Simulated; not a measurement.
**Geometry relaxation, with input and output: Pt**

Pt (R-3m, 1 atom in the cell), computed with DFT, PBE, plane waves, PAW, no spin polarisation.

The structure derives from an entry of the Crystallography Open Database.

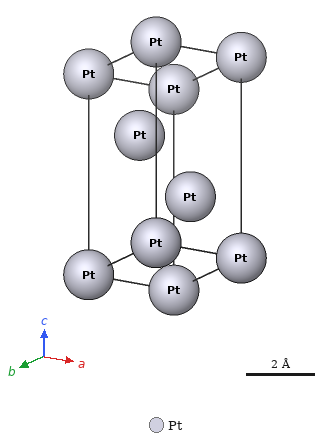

Figure 1. The starting structure (spheres-only view of the cell 3 times as large as that of the calculation, set on its symmetry axes, seen at an oblique angle).

### Summary

| quantity | value |
| --- | --- |
| outcome | converged |
| space group (tolerance 0.01 Å) | R-3m (166) |
| electrons treated | 18 |
| free energy | −12522.9328 eV |
| Fermi energy | 23.358 eV |
| gap on the k-point mesh | none (metallic) |
| pressure | 13.98 GPa |
| final volume | 15.08 Å³ |
| largest force (length of the vector) at the end | under 0.001 eV/Å |
| final cell | a = 2.673 Å, b = 2.673 Å, c = 2.885 Å, α = 90.00°, β = 62.40°, γ = 120.00° |
| hardware | 2 threads of an Arm (aarch64) CPU, shared host |
| wall time | 12 s (CPU time 23 s) |
| peak memory | 0.38 GiB |

### Notes

Settings chosen away from the usual ones: hamiltonian.xc set to pbe (from pbesol); basis.ecutrho_ratio set to 12; basis.ecutwfc removed. Spin–orbit coupling is left out, which matters for Pt.

### Input file
```yaml
crystal:
  lattice:
    - [2.6728587958, 0.0, 0.0]
    - [-1.3364293979, 2.3147636179, 0.0]
    - [1.3364293979, 0.7715878726, 2.3616019871]
  atoms:
    - { symbol: Pt, position: [0.0, 0.0, 0.0] }
basis:
  ecutrho_ratio: 12
kpoints:
  mp_grid: { grid: [15, 15, 15] }
hamiltonian:
  xc: pbe
scf:
  occupations: { method: gaussian, width: 0.1 }
output:
  forces: true
  eigenvalues: true
  stress: true
relax:
  adjacent_minimum: "off"
  f_tol: 0.01
  max_steps: 50
  cell: { fix: [a, b, gamma], stress_tol: 0.1 }
```

Launch command:
```bash
dft run input.yaml --threads 2 --pin off --max-ram 6144MiB --backend cpu --events-out ev --progress --plain --runs-dir out
```

### What the program printed
```
Engine: dft, aarch64-unknown-linux-gnu
Pseudopotentials: kind: paw
Pseudopotential: Pt, paw, valence charge 18, recommended cutoff 420 eV (normal), Pt.paw
Functional definition: PBE
  parameter kappa = 0.804
  parameter beta = 0.06672455060314922
  exchange = pbe_x(kappa = kappa, mu = beta*pi^2/3)
  correlation = pbe_c(beta = beta)
Crystal: 1 atoms, lattice volume = 14.611 Å³
Basis set: ecut = 420 eV, 295 PW (Γ), exchange–correlation on 64×64×72 points (8 copies of the dense FFT grid, shifted against one another)
Bands: 13, of which v1, the nominal top of the filled ones, is band 9 counted from 1 (8 counted from 0)
Symmetry: 12 space group operations
Space group: R-3m (ITA 166), of the structure as read, at distance tolerance 2.4e-5 Å
k-points: 344 of 3375
Non-local potential: Pt, projectors of the file, l = 0: 3, l = 1: 2, l = 2: 2, l = 3: 1
PAW form: soft (Blöchl's): semilocal exchange-correlation on the pseudo side does not see the compensation charge
PAW one-centre angular grid: Pt, 590 points (default); XC on 64 Gauss nodes
Initial density: superposition of atomic densities (neutral atoms: chi_scale 0, normalization atom), corrected by the library's trained network
Initial wavefunctions: pseudopotential atomic-orbital guess
Functional: x = pbe(κ = 0.804, μ = 0.2195149727645171), c = pbe(β = 0.06672455060314922)
SCF iter   1: F=—  HF=-12522.917208 eV  |F-HF|=—  |Δ(HF+E_count)|=         —  Δρ=5.21e-3  dr2=1.31e-3  ethr=1.77e-3  ⟨swp⟩=5.0  Hψ=24891  notcnv=0
preconditioner: auto → none  [metal: Δε(μ)=0.005 eV  Ē_g=14.620 eV  σ=0.100 eV  W_gap=0.03  n_scr=2 (ndim 8)  ℏωp=30.7 eV  f_vac=0.000  D(μ)=1.44/eV (n_scr^D=14)  sad-step TF]
SCF iter   2: F=—  HF=-12522.917176 eV  |F-HF|=—  |Δ(HF+E_count)|=   3.21e-5  Δρ=2.55e-3  dr2=3.17e-4  ethr=7.26e-6  ⟨swp⟩=1.6  Hψ=7759  notcnv=0
SCF iter   3: F=—  HF=-12522.917271 eV  |F-HF|=—  |Δ(HF+E_count)|=   9.46e-5  Δρ=4.10e-4  dr2=1.53e-5  ethr=1.76e-6  ⟨swp⟩=2.6  Hψ=7212  notcnv=0
SCF iter   4: F=—  HF=-12522.917266 eV  |F-HF|=—  |Δ(HF+E_count)|=   4.17e-6  Δρ=1.56e-4  dr2=1.35e-6  ethr=8.49e-8  ⟨swp⟩=2.1  Hψ=6513  notcnv=0
SCF iter   5: F=—  HF=-12522.917267 eV  |F-HF|=—  |Δ(HF+E_count)|=   4.64e-7  Δρ=4.44e-5  dr2=1.29e-7  ethr=7.52e-9  ⟨swp⟩=2.3  Hψ=6911  notcnv=0
SCF iter   6: F=-12522.917267 eV  HF=-12522.917267 eV  |F-HF|=2.48e-9  |Δ(HF+E_count)|=   6.12e-8  Δρ=9.80e-6  dr2=9.24e-9  ethr=5.56e-10  ⟨swp⟩=4.0  Hψ=13879  notcnv=0
SCF 1 converged in 6 iterations: F = -12522.917267 eV  dr2 = 9.24e-9
  greatest PAW one-centre occupation: 1.000 electrons in one spin orbital (limit 2), on the Pt atom at site 0 (counted from 0), in its partial waves of l = 0
relax step   1: F+E_penalty+E_count = -12522.91726694 eV  Δ(F+E_penalty+E_count) = +0.000e0 eV  max|allowed force component| = 0.000e0 eV/Å  Δτ_max = 0.0000 Å  P = +22.590 GPa  Ω = 14.611 Å³  fix = [a, b, gamma]  reactions: a +28.352, b +28.352 GPa  (6 SCF iters, dr2 threshold 1.00e-7 eV, accepted)
Crystal: 1 atoms, lattice volume = 15.324 Å³
Basis set: ecut = 420 eV, 297 PW (Γ), exchange–correlation on 64×64×72 points (8 copies of the dense FFT grid, shifted against one another)
Initial density: handed on by an earlier stage of this run
Initial wavefunctions: those handed on with the density
iter 1 solved again at ethr=2.40e-5 eV; its pass at ethr=3.10e-3 eV (dr2=4.32e-3 eV) is discarded
SCF iter   1: F=—  HF=-12522.929542 eV  |F-HF|=—  |Δ(HF+E_count)|=         —  Δρ=8.56e-3  dr2=3.90e-3  ethr=2.40e-5  ⟨swp⟩=2.0  Hψ=32424  notcnv=0
preconditioner: auto → none  [metal: Δε(μ)=0.018 eV  Ē_g=14.142 eV  σ=0.100 eV  W_gap=0.10  n_scr=2 (ndim 8)  ℏωp=30.0 eV  f_vac=0.000  D(μ)=1.44/eV (n_scr^D=14)]
SCF iter   2: F=—  HF=-12522.928906 eV  |F-HF|=—  |Δ(HF+E_count)|=   6.36e-4  Δρ=3.52e-3  dr2=4.48e-4  ethr=2.17e-5  ⟨swp⟩=2.3  Hψ=6413  notcnv=0
SCF iter   3: F=—  HF=-12522.928950 eV  |F-HF|=—  |Δ(HF+E_count)|=   4.43e-5  Δρ=1.05e-3  dr2=6.83e-5  ethr=2.49e-6  ⟨swp⟩=2.1  Hψ=7445  notcnv=0
SCF iter   4: F=—  HF=-12522.928939 eV  |F-HF|=—  |Δ(HF+E_count)|=   1.18e-5  Δρ=2.06e-4  dr2=1.60e-6  ethr=3.80e-7  ⟨swp⟩=2.3  Hψ=6055  notcnv=0
SCF iter   5: F=-12522.928939 eV  HF=-12522.928939 eV  |F-HF|=2.72e-8  |Δ(HF+E_count)|=   8.13e-7  Δρ=3.37e-5  dr2=3.76e-8  ethr=5.56e-10  ⟨swp⟩=3.0  Hψ=18700  notcnv=0
SCF 2 converged in 5 iterations: F = -12522.928939 eV  dr2 = 3.76e-8
relax step   2: F+E_penalty+E_count = -12522.92893936 eV  Δ(F+E_penalty+E_count) = -1.167e-2 eV  max|allowed force component| = 0.000e0 eV/Å  Δτ_max = 0.0000 Å  P = +10.392 GPa  Ω = 15.324 Å³  energy of the carried Pulay correction = -3.233e-4 eV  fix = [a, b, gamma]  reactions: a +17.933, b +17.933 GPa  (5 SCF iters, dr2 threshold 1.00e-7 eV, accepted)
Crystal: 1 atoms, lattice volume = 15.112 Å³
iter 1 solved again at ethr=2.11e-6 eV; its pass at ethr=3.10e-3 eV (dr2=3.80e-4 eV) is discarded
SCF iter   1: F=—  HF=-12522.932604 eV  |F-HF|=—  |Δ(HF+E_count)|=         —  Δρ=2.14e-3  dr2=2.67e-4  ethr=2.11e-6  ⟨swp⟩=2.2  Hψ=32199  notcnv=0
preconditioner: auto → none  [metal: Δε(μ)=0.003 eV  Ē_g=14.253 eV  σ=0.100 eV  W_gap=0.02  n_scr=2 (ndim 8)  ℏωp=30.2 eV  f_vac=0.000  D(μ)=1.45/eV (n_scr^D=14)]
SCF iter   2: F=—  HF=-12522.932565 eV  |F-HF|=—  |Δ(HF+E_count)|=   3.92e-5  Δρ=9.44e-4  dr2=3.12e-5  ethr=1.48e-6  ⟨swp⟩=2.5  Hψ=6213  notcnv=0
SCF iter   3: F=—  HF=-12522.932568 eV  |F-HF|=—  |Δ(HF+E_count)|=   2.75e-6  Δρ=3.35e-4  dr2=5.11e-6  ethr=1.74e-7  ⟨swp⟩=2.1  Hψ=7331  notcnv=0
SCF iter   4: F=-12522.932568 eV  HF=-12522.932568 eV  |F-HF|=2.64e-8  |Δ(HF+E_count)|=   5.62e-7  Δρ=3.63e-5  dr2=4.70e-8  ethr=5.56e-10  ⟨swp⟩=3.0  Hψ=18160  notcnv=0
SCF 3 converged in 4 iterations: F = -12522.932568 eV  dr2 = 4.70e-8
relax step   3: F+E_penalty+E_count = -12522.93256828 eV  Δ(F+E_penalty+E_count) = -3.629e-3 eV  max|allowed force component| = 0.000e0 eV/Å  Δτ_max = 0.0000 Å  P = +13.519 GPa  Ω = 15.112 Å³  energy of the carried Pulay correction = -2.293e-4 eV  fix = [a, b, gamma]  reactions: a +20.566, b +20.566 GPa  (4 SCF iters, dr2 threshold 1.00e-7 eV, accepted)
Crystal: 1 atoms, lattice volume = 15.082 Å³
iter 1 solved again at ethr=8.02e-8 eV; its pass at ethr=3.10e-3 eV (dr2=1.44e-5 eV) is discarded
SCF iter   1: F=—  HF=-12522.932633 eV  |F-HF|=—  |Δ(HF+E_count)|=         —  Δρ=3.48e-4  dr2=6.09e-6  ethr=8.02e-8  ⟨swp⟩=2.3  Hψ=28520  notcnv=0
preconditioner: auto → none  [metal: Δε(μ)=0.001 eV  Ē_g=14.282 eV  σ=0.100 eV  W_gap=0.01  n_scr=2 (ndim 8)  ℏωp=30.2 eV  f_vac=0.000  D(μ)=1.45/eV (n_scr^D=14)]
SCF iter   2: F=—  HF=-12522.932632 eV  |F-HF|=—  |Δ(HF+E_count)|=   5.87e-7  Δρ=1.53e-4  dr2=8.04e-7  ethr=3.38e-8  ⟨swp⟩=2.6  Hψ=6767  notcnv=0
SCF iter   3: F=—  HF=-12522.932632 eV  |F-HF|=—  |Δ(HF+E_count)|=   1.56e-7  Δρ=4.52e-5  dr2=1.26e-7  ethr=4.47e-9  ⟨swp⟩=2.1  Hψ=7271  notcnv=0
SCF iter   4: F=-12522.932632 eV  HF=-12522.932632 eV  |F-HF|=1.15e-9  |Δ(HF+E_count)|=   3.94e-9  Δρ=7.18e-6  dr2=1.84e-9  ethr=5.56e-10  ⟨swp⟩=4.0  Hψ=13834  notcnv=0
SCF 4 converged in 4 iterations: F = -12522.932632 eV  dr2 = 1.84e-9
relax step   4: F+E_penalty+E_count = -12522.93263230 eV  Δ(F+E_penalty+E_count) = -6.402e-5 eV  max|allowed force component| = 0.000e0 eV/Å  Δτ_max = 0.0000 Å  P = +13.990 GPa  Ω = 15.082 Å³  energy of the carried Pulay correction = -2.160e-4 eV  fix = [a, b, gamma]  reactions: a +20.968, b +20.968 GPa  (4 SCF iters, dr2 threshold 1.00e-7 eV, accepted)
Initial wavefunctions: pseudopotential atomic-orbital guess (no wavefunctions were taken with the density)
iter 1 solved again at ethr=1.79e-8 eV; its pass at ethr=3.10e-3 eV (dr2=3.22e-6 eV) is discarded
SCF iter   1: F=—  HF=-12522.932826 eV  |F-HF|=—  |Δ(HF+E_count)|=         —  Δρ=8.59e-5  dr2=1.61e-7  ethr=1.79e-8  ⟨swp⟩=2.8  Hψ=35855  notcnv=0
preconditioner: auto → none  [metal: Δε(μ)=0.001 eV  Ē_g=14.283 eV  σ=0.100 eV  W_gap=0.01  n_scr=2 (ndim 8)  ℏωp=30.2 eV  f_vac=0.000  D(μ)=1.45/eV (n_scr^D=14)]
SCF iter   2: F=—  HF=-12522.932827 eV  |F-HF|=—  |Δ(HF+E_count)|=   1.46e-6  Δρ=4.01e-5  dr2=3.14e-8  ethr=8.92e-10  ⟨swp⟩=2.1  Hψ=7587  notcnv=0
SCF iter   3: F=—  HF=-12522.932828 eV  |F-HF|=—  |Δ(HF+E_count)|=   1.73e-7  Δρ=5.66e-6  dr2=2.98e-9  ethr=1.74e-10  ⟨swp⟩=2.5  Hψ=7229  notcnv=0
SCF iter   4: F=—  HF=-12522.932828 eV  |F-HF|=—  |Δ(HF+E_count)|=   1.86e-9  Δρ=1.77e-6  dr2=1.00e-10  ethr=1.65e-11  ⟨swp⟩=2.3  Hψ=6693  notcnv=0
SCF iter   5: F=-12522.932828 eV  HF=-12522.932828 eV  |F-HF|=5.46e-12  |Δ(HF+E_count)|=  3.98e-10  Δρ=2.33e-7  dr2=2.80e-12  ethr=1.00e-12  ⟨swp⟩=4.0  Hψ=13755  notcnv=0
SCF 5 converged in 5 iterations: F = -12522.932828 eV  dr2 = 2.80e-12
relax step   5: F+E_penalty+E_count = -12522.93282751 eV  Δ(F+E_penalty+E_count) = -1.952e-4 eV  max|allowed force component| = 0.000e0 eV/Å  Δτ_max = 0.0000 Å  P = +13.982 GPa  Ω = 15.082 Å³  fix = [a, b, gamma]  reactions: a +20.960, b +20.960 GPa  stress off target by 2.57e-2 GPa on what of the cell is left free  SCF on the basis re-selected at this cell (its energy is not comparable with the rows above)  (5 SCF iters)
```

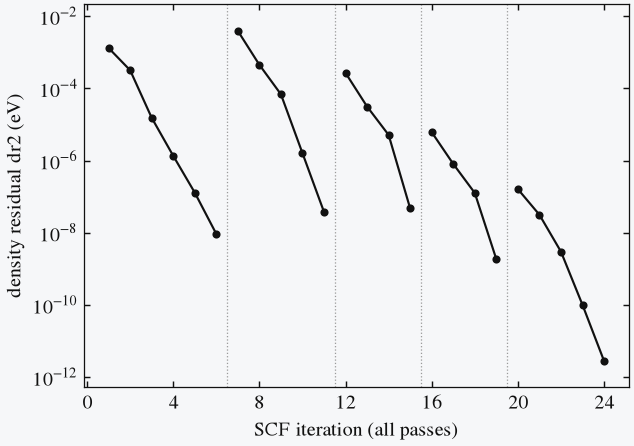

Figure 2. Convergence of the self-consistent field: density residual dr2 against the SCF iteration. The dotted lines part the SCF passes of the relaxation: geometry steps, rejected trials and re-solves on a re-selected basis. The 5 passes take 4 to 6 iterations each, 24 in all.

```
basis re-selected at this cell: Δ(F+E_penalty+E_count) = -1.952e-4 eV, ΔP = -0.008 GPa vs the last step (what re-selecting the basis moved, of the pressure what is left beyond the Pulay correction that the steps carried, after the strain that the cell walked since its last selection, with what the two solves' SCF thresholds leave and, on support functions, any second-order correction that the steps lacked; it is no measure of the basis error at this ecutwfc). This SCF's stress stands 2.57e-2 GPa from its target on what of the cell is left free (relax.cell.stress_tol is 1.00e-1 GPa) and its largest allowed force component is 0.00e0 eV/Å (relax.f_tol is 1.00e-2 eV/Å): within both
SCF converged after 5 iterations
Free energy (F): -12522.932828 eV
Harris-Foulkes:  -12522.932828 eV  (|F-HF|=5.46e-12)
Internal energy: -12522.925579 eV  (E = F + TS)
E sigma→0 (E₀):  -12522.929203 eV
Entropy (-TS):   -0.007249 eV (-7.249 meV/atom)
Fermi energy:    23.358352 eV
--- Per-component energies (eV) ---
  E_band       = -128.847127
  E_kinetic    = 638.943428
  E_local      = -1471.602130  (includes V_loc(G=0)·N_el)
  E_nonlocal   = 199.810614
  E_hartree    = 548.101894
  E_xc         = -262.321711
  E_vxc        = -303.576991  (∫ρ·V_xc dr)
  E_paw        = -9454.093733  (= ΣΔE_a)
  E_vpaw       = -288.625847  (= ΣTr[D̂ρ^β])
  E_aug_tail   = 0.000003  (compensation charges beyond the density's cutoff)
  E_ewald      = -2721.763944
  E_smearing   = -0.007249  (= −TS)
  E_closure    = -0.000000  (closes the sum)
  Σ components = -12522.932828   (vs F -12522.932828, Δ=0.00e0)
--- Forces (eV/Å), atoms counted from 1 ---
  atom   1  Pt     0.00000000     0.00000000     0.00000000
  max |Σ_I F_I| component: 0.00e0 eV/Å
--- Stress (GPa, compression-positive) ---
       20.959521       0.000000      -0.000000
        0.000000      20.959521       0.000000
       -0.000000       0.000000       0.025749
  P = ⅓ Tr σ = 13.9816 GPa (139.816 kbar)
--- Band table (eV; the first three rows and the last of 344) ---
  k-point 0: bands = ["-75.1250", "-29.1419", "-29.1419", "-29.0396", "13.1549", "18.7528", "19.7776", "19.7776", "21.9926", "21.9926", "37.6195", "41.0597", "44.2814"]
  k-point 1: bands = ["-75.1242", "-29.1433", "-29.1433", "-29.0542", "13.2971", "18.7295", "19.7922", "19.7922", "22.0078", "22.0078", "37.6605", "40.5613", "44.5125"]
  k-point 2: bands = ["-75.1220", "-29.1475", "-29.1475", "-29.0953", "13.7009", "18.6916", "19.8185", "19.8185", "22.0734", "22.0734", "37.3785", "39.7812", "45.1891"]
  k-point 343: bands = ["-75.0730", "-29.5620", "-29.5180", "-29.1183", "18.1920", "18.4446", "19.2912", "20.7928", "23.0349", "29.2813", "30.4158", "35.5314", "37.4693"]
--- Relaxed structure (4 steps of the walk, 4 accepted, 1 SCFs on fresh bases) ---
  F+E_penalty+E_count = -12522.93282751 eV   max|allowed force component| = 0.000e0 eV/Å   (the final SCF, on the basis selected at the relaxed cell)
  cell:  # Å, volume = 15.0818 Å³
    - [2.6728587958049173, 2.248048360742234e-29, -3.185384625325992e-18]
    - [-1.3364293979024586, 2.314763617895742, 1.6336175595568614e-11]
    - [1.3364293979024586, 0.7715878726147105, 2.437652753324557]
  atoms:
    - { symbol: Pt, position: [0.0, 0.0, 0.0] }
```

### Trajectory as extended XYZ (Å, eV, eV/Å), 5 frames, from step=1 to step=5
```
1
Lattice="2.6729 0.0000 0.0000 -1.3364 2.3148 0.0000 1.3364 0.7716 2.3616" Properties=species:S:1:pos:R:3:forces:R:3 step=1 energy=-12522.91727 pressure_GPa=22.59
Pt    0.0000    0.0000    0.0000    0.0000   0.0000   0.0000
1
Lattice="2.6729 0.0000 0.0000 -1.3364 2.3148 0.0000 1.3364 0.7716 2.4767" Properties=species:S:1:pos:R:3:forces:R:3 step=2 energy=-12522.92894 pressure_GPa=10.39
Pt    0.0000    0.0000    0.0000    0.0000   0.0000   0.0000
1
Lattice="2.6729 0.0000 0.0000 -1.3364 2.3148 0.0000 1.3364 0.7716 2.4425" Properties=species:S:1:pos:R:3:forces:R:3 step=3 energy=-12522.93257 pressure_GPa=13.52
Pt    0.0000    0.0000    0.0000    0.0000   0.0000   0.0000
1
Lattice="2.6729 0.0000 0.0000 -1.3364 2.3148 0.0000 1.3364 0.7716 2.4377" Properties=species:S:1:pos:R:3:forces:R:3 step=4 energy=-12522.93263 pressure_GPa=13.99
Pt    0.0000    0.0000    0.0000    0.0000   0.0000   0.0000
1
Lattice="2.6729 0.0000 0.0000 -1.3364 2.3148 0.0000 1.3364 0.7716 2.4377" Properties=species:S:1:pos:R:3:forces:R:3 step=5 energy=-12522.93283 pressure_GPa=13.98
Pt    0.0000    0.0000    0.0000    0.0000   0.0000   0.0000
```

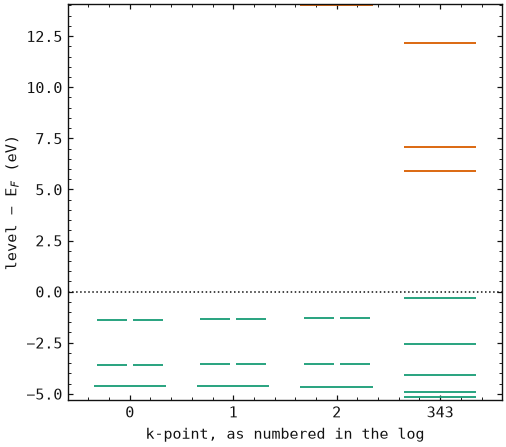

Figure 3. Kohn–Sham levels near the Fermi level (dotted) at the few k-points that the log prints; levels within 0.02 eV of each other stand side by side. The system is metallic on the full mesh.
